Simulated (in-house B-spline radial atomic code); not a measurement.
**Pm: ionisation energy by several methods**

Wanted: one ionisation energy, Pm to configuration [Xe] 4f5 6s1, up the ladder of functionals.

Program: in-house B-spline radial atomic code version 1. Level of theory: scalar-relativistic (X2C), several functionals, spin-polarised, exact exchange averaged over the configuration; spherical all-electron atom at the radial basis limit. These are calculated values, not measurements, unless marked.

**1. What is computed**

| Property | Result |
| --- | --- |
| element | promethium (Z = 61) |
| charge | 0 |
| electrons | 61 |
| configuration | [Xe] 4f5 6s2 |
| nucleus | Fermi, rms radius 4.962 fm |

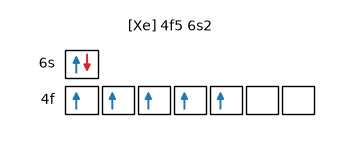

The shells outside the core, filled by Hund's rule for the drawing.

Where spins are not typed, each open shell is filled with up spins first.

**2. BHandHLYP, a global hybrid**

Settings of the run:

```ini
Z = 61
electrons = 61.0
configuration = [Xe] 4f5 6s2
hamiltonian = x2c
method = bhandhlyp
spin_polarised = True
nucleus = fermi
rms_radius = 4.961999461404065
mass_number = 145
atomic_mass = 144.912755748
speed_of_light = 137.035999084
exact_exchange = averaged over the configuration
```

On the command line:

```console
> python run_scf.py task.json out
```

One command runs all members of the session, one after another, from task.json.

**3. CAM-B3LYP, a range-separated hybrid**

Changes to the settings of step 2:

```diff
@@ -4,3 +4,3 @@
 hamiltonian = x2c
-method = bhandhlyp
+method = camb3lyp
 spin_polarised = True
```

**4. B3LYP, a global hybrid**

Changes to the settings of step 3:

```diff
@@ -4,3 +4,3 @@
 hamiltonian = x2c
-method = camb3lyp
+method = b3lyp
 spin_polarised = True
```

**5. r2SCAN0, a global hybrid**

Changes to the settings of step 4:

```diff
@@ -4,3 +4,3 @@
 hamiltonian = x2c
-method = b3lyp
+method = r2scan0
 spin_polarised = True
```

**6. PBE0, a global hybrid**

Changes to the settings of step 5:

```diff
@@ -4,3 +4,3 @@
 hamiltonian = x2c
-method = r2scan0
+method = pbe0
 spin_polarised = True
```

**7. LC-ωPBE, a range-separated hybrid**

Changes to the settings of step 6:

```diff
@@ -4,3 +4,3 @@
 hamiltonian = x2c
-method = pbe0
+method = lc_wpbe
 spin_polarised = True
```

**Question.** The tabulated ionisation energy is 5.58187 ± 4e-05 eV (measured; NIST Atomic Spectra Database). What does each method give, and which comes nearest?

**Answer**, as computed:

| method | rung | total energy (hartree) | ΔSCF (eV) | −ε highest (eV) | ΔSCF less tabulated (eV) |
| --- | --- | --- | --- | --- | --- |
| BHandHLYP | global hybrid | -10019.8686 | 5.385 | 4.266 (6s down) | -0.196 |
| B3LYP | global hybrid | -10020.1199 | 5.598 | 3.814 (6s down) | +0.016 |
| r2SCAN0 | global hybrid | -10019.8589 | 5.217 | 3.893 (6s down) | -0.365 |
| PBE0 | global hybrid | -10019.6264 | 5.411 | 3.902 (6s down) | -0.171 |
| CAM-B3LYP | range-separated hybrid | -10020.5272 | 5.518 | 4.680 (6s down) | -0.064 |
| LC-ωPBE | range-separated hybrid | -10019.5356 | 5.224 | 5.394 (6s down) | -0.357 |

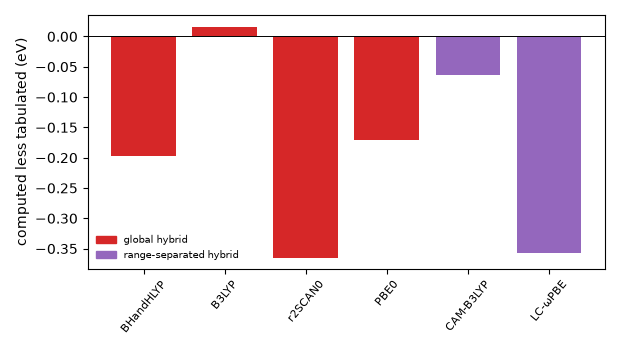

Error of each method against the tabulated value; one colour a rung.

What this shows: Against the tabulated ionisation energy, 5.58187 ± 4e-05 eV (measured; NIST Atomic Spectra Database), the best here is B3LYP (+0.016 eV) and the worst r2SCAN0 (-0.365 eV, or 6.5 %). Relativistic terms that these runs lack can be as large as the gaps between close methods, so the nearest may be so by luck. Spin-orbit coupling is left out. Open shells are averaged (over orientations, and over spins where the run is restricted), while tables refer to the lowest levels.

**Sources of the measured values.**

From NIST Atomic Spectra Database: ionisation energy of Pm 5.58187 eV.

Timing: 6 timed runs behind this took 0.53 to 3.2 s of wall time each (median 0.66 s), on one thread (processor not recorded).
